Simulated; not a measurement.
# C₂H₆BNO₃: single points with varied inputs, part 2 of 2

Gaussian basis; the settings change from run to run. Earlier steps stand in the parts before.

### 9 r2SCAN0/cc-pVTZ-DK

This run has density fitting with def2-universal-jkfit, the search for lower states set to full.

in.yaml reads:

```yaml
crystal:
  periodic: [false, false, false]
  atoms:
    - {symbol: C, position_ang: [1.081081, -1.143548, 2.863717]}
    - {symbol: C, position_ang: [0.722926, -0.577674, 1.578878]}
    - {symbol: N, position_ang: [0.438814, -0.129105, 0.560346]}
    - {symbol: B, position_ang: [-0.825722, 0.816387, -2.092602]}
    - {symbol: O, position_ang: [0.162236, 0.216738, -2.822729]}
    - {symbol: O, position_ang: [-0.704588, 2.127380, -1.724846]}
    - {symbol: O, position_ang: [-1.967443, 0.125311, -1.793174]}
    - {symbol: H, position_ang: [0.413388, -1.971099, 3.107711]}
    - {symbol: H, position_ang: [2.106804, -1.514174, 2.837139]}
    - {symbol: H, position_ang: [1.000666, -0.384329, 3.643013]}
    - {symbol: H, position_ang: [0.930136, 0.784621, -2.910619]}
    - {symbol: H, position_ang: [-1.435814, 2.408017, -1.171408]}
    - {symbol: H, position_ang: [-1.902184, -0.793424, -2.060623]}
basis:
  gaussian: {orbitals: cc-pVTZ-DK, fitting: {mean_field: def2-universal-jkfit}}
hamiltonian: {xc: {name: r2SCAN0}}
scf: {lower_state_search: full}
output: {forces: true}
```

Command:

```
dft run in.yaml --threads 4 --pin off --events-out ev --progress --plain --max-ram 11315MiB
```

The log of the run:

```text
Functional definition: r2SCAN0
  name "r2SCAN0"
  cite "Bursch, Neugebauer, Ehlert & Grimme, J. Chem. Phys. 156, 134105 (2022) doi:10.1063/5.0086040"
  cite "Furness, Kaplan, Ning, Perdew & Sun, J. Phys. Chem. Lett. 11, 8208 (2020) doi:10.1021/acs.jpclett.0c02405"
  cite "Furness, Kaplan, Ning, Perdew & Sun, J. Phys. Chem. Lett. 11, 9248 (2020) doi:10.1021/acs.jpclett.0c03077"
  parent r2scan
  parameter a = 0.25
  parameter k0 = 0.174
  parameter k1 = 0.065
  parameter a1 = 4.9479
  exchange = (1 - a)*r2scan_x(k0 = k0, k1 = k1, a1 = a1) + a*exact_x
  correlation = r2scan_c
641 factors; integrals over basis functions are off by at most 9.6e-1 eV
mean field evaluation 1: about -10474.2804 eV, gradient 8.5e1 eV
mean field evaluation 2: about -10474.2861 eV, gradient 8.5e1 eV
mean field evaluation 4: about -10485.5167 eV, gradient 2.0e1 eV
mean field evaluation 8: about -10486.3247 eV, gradient 2.1e-1 eV
mean field evaluation 16: about -10486.3248 eV, gradient 5.9e-5 eV
mean field -10486.32480666 eV, -385.3653287585 hartree, gradient 5.9e-5 eV, S^2 0.000000; 0 other end points of the search recorded, 0 dependent functions left out
the calculation of the forces begins
reference -10486.32481770 eV, -385.3653291642 hartree; 27, 27 occupied and 267, 267 virtual orbitals, 641 factors
Total energy: -10486.32481770 eV, -385.3653291642 hartree
Relativity: scalar
Atom 0 at     1.081081    -1.143548     2.863717 Å, force     0.026329    -0.040842     0.093077 eV/Å
Atom 1 at     0.722926    -0.577674     1.578878 Å, force    -0.118944     0.187077    -0.424426 eV/Å
Atom 2 at     0.438814    -0.129105     0.560346 Å, force     0.144551    -0.233047     0.526236 eV/Å
Atom 3 at    -0.825722     0.816387    -2.092602 Å, force    -0.000732    -0.001586     0.001199 eV/Å
Atom 4 at     0.162236     0.216738    -2.822729 Å, force     0.090472     0.268785     0.086767 eV/Å
Atom 5 at    -0.704588     2.127380    -1.724846 Å, force    -0.245915    -0.113495     0.119291 eV/Å
Atom 6 at    -1.967443     0.125311    -1.793174 Å, force     0.196674    -0.181471    -0.127776 eV/Å
Atom 7 at     0.413388    -1.971099     3.107711 Å, force     0.114279     0.149788    -0.052934 eV/Å
Atom 8 at     2.106804    -1.514174     2.837139 Å, force    -0.182841     0.069353    -0.005460 eV/Å
Atom 9 at     1.000666    -0.384329     3.643013 Å, force     0.011464    -0.128708    -0.146936 eV/Å
Atom 10 at     0.930136     0.784621    -2.910619 Å, force    -0.271572    -0.176396     0.039911 eV/Å
Atom 11 at    -1.435814     2.408017    -1.171408 Å, force     0.238532    -0.115101    -0.190655 eV/Å
Atom 12 at    -1.902184    -0.793424    -2.060623 Å, force    -0.002296     0.315643     0.081705 eV/Å
Dipole moment:     0.286082    -0.380703     0.898125 e Å
```

Wall time 1.9 s (4 threads of AMD EPYC 9R45, shared host); peak memory 0.5 GiB.

Largest force 0.593 eV/Å, dipole 4.88 D.

### 10 RPA/STO-3G

Set apart from the defaults: atoms shaken by 0.15 Å, a grid of angular degree 23, finite nuclei, high accuracy, the search for lower states set to off.

in.yaml reads:

```yaml
crystal:
  periodic: [false, false, false]
  atoms:
    - {symbol: C, position_ang: [0.988806, -1.159861, 2.780467]}
    - {symbol: C, position_ang: [0.499519, -0.455254, 1.761911]}
    - {symbol: N, position_ang: [0.366065, -0.071940, 0.542426]}
    - {symbol: B, position_ang: [-0.950341, 0.807417, -2.016673]}
    - {symbol: O, position_ang: [-0.075635, 0.295042, -2.972304]}
    - {symbol: O, position_ang: [-0.424064, 2.025736, -1.832498]}
    - {symbol: O, position_ang: [-2.067810, 0.112554, -2.023040]}
    - {symbol: H, position_ang: [0.292759, -2.108812, 3.207724]}
    - {symbol: H, position_ang: [1.789547, -1.452596, 2.995949]}
    - {symbol: H, position_ang: [1.083493, -0.307657, 3.492421]}
    - {symbol: H, position_ang: [0.934537, 0.740991, -2.874093]}
    - {symbol: H, position_ang: [-1.498306, 2.398329, -1.161830]}
    - {symbol: H, position_ang: [-1.758085, -0.708788, -2.135937]}
basis:
  gaussian: {orbitals: STO-3G, final_grid: {core_spheres: 8, valence_spheres: 7, degree: 23}, nuclear_model: gaussian}
hamiltonian: {xc: {name: HF}}
correlation: {method: rpa}
accuracy: high
scf: {lower_state_search: off}
```

Launched as before.

The log of the run:

```text
Functional definition: HF
  name "HF"
  cite "Fock, Z. Phys. 61, 126 (1930) doi:10.1007/BF01340294"
  parent pbe
  exchange = exact_x
  correlation = 0
these checks for a lower state are left out or cut short: stability, starts, cluster_reference, orbital_swaps, neighbouring_geometries, increment
832 factors; integrals over basis functions are off by at most 3.4e-8 eV
mean field evaluation 1: about -10269.7458 eV, gradient 5.0e1 eV
mean field evaluation 2: about -10269.9370 eV, gradient 5.0e1 eV
mean field evaluation 4: about -10277.8768 eV, gradient 7.8e0 eV
mean field evaluation 8: about -10278.0567 eV, gradient 3.0e-1 eV
mean field -10278.05772296 eV, -377.7116546009 hartree, gradient 1.5e-8 eV, S^2 0.000000; 0 other end points of the search recorded, 0 dependent functions left out
7 core orbitals not correlated: weight in the atoms' cores, before any rotation towards them, 1.000 or more for the frozen orbitals, at most 0.000 for the correlated occupied ones
reference -10278.05772296 eV, -377.7116546009 hartree; 20, 20 occupied and 14, 14 virtual orbitals, 832 factors
Total energy: -10290.20166690 eV, -378.1579363093 hartree
Checks for a lower state left out: stability, starts, cluster_reference, orbital_swaps, neighbouring_geometries, increment
```

Run time: 0.15 s. Hardware: 4 threads of AMD EPYC 9R45, shared host.

### 11 The runs in one table

| level | charge | multiplicity | geometry | functions | energy (eV) | time |
| --- | --- | --- | --- | --- | --- | --- |
| PBE/cc-pVDZ | 0 | 1 | shaken | 128 | -10470.616 | 0.5 s |
| r2SCAN0/ANO-RCC-VTZP | 0 | 1 | relaxed | 294 | -10487.216 | 2.1 min |
| B3LYP/aug-cc-pVDZ | 0 | 1 | relaxed | 215 | -10485.175 | 0.8 s |
| BLYP/x2c-TZVPPall | 0 | 1 | relaxed | 301 | -10491.434 | 1.1 s |
| revPBE0/pcseg-2 | 0 | 1 | shaken | 294 | -10479.006 | 2 s |
| SVWN5/def2-TZVP | 0 | 1 | relaxed | 253 | -10404.286 | 0.75 s |
| RPA/def2-SVP | 0 | 1 | relaxed | 128 | -10456.681 | 0.6 s |
| r2SCAN0/cc-pVTZ-DK | 0 | 1 | relaxed | 294 | -10486.325 | 1.9 s |
| RPA/STO-3G | 0 | 1 | shaken | 41 | -10290.202 | 0.15 s |

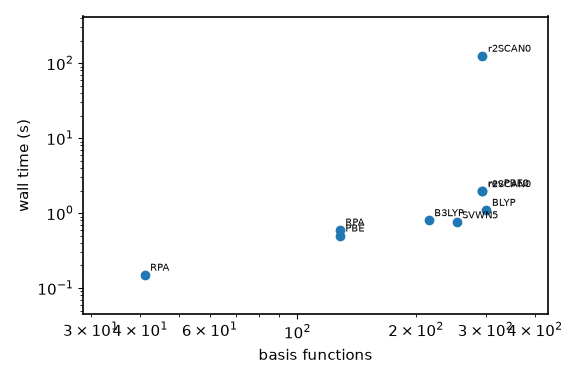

Wall time against the number of basis functions (shared host).

### 12 Results

What follows sums up all 2 parts.

| quantity | value |
| --- | --- |
| runs | 9 |
| quickest | RPA/STO-3G, 0.15 s |
| slowest | r2SCAN0/ANO-RCC-VTZP, 2.1 min |
| spread of total energies, same state and geometry | 87.1 eV |
| dipole, same state and geometry | 4.88 to 4.94 D |

What this shows: r2SCAN0/ANO-RCC-VTZP took 834 times as long as RPA/STO-3G. The jobs differ in tasks and options as well as level. The totals spread over 87 eV; they can't be compared across methods or bases. At the PBE0-D4/def2-TZVP geometry and in the same state, the sound runs without point charges leave forces up to 1.18 eV/Å (SVWN5/def2-TZVP), against 14.1 eV/Å where the atoms were moved. At that geometry and state the dipole changes by 1 % between the lowest and highest value.
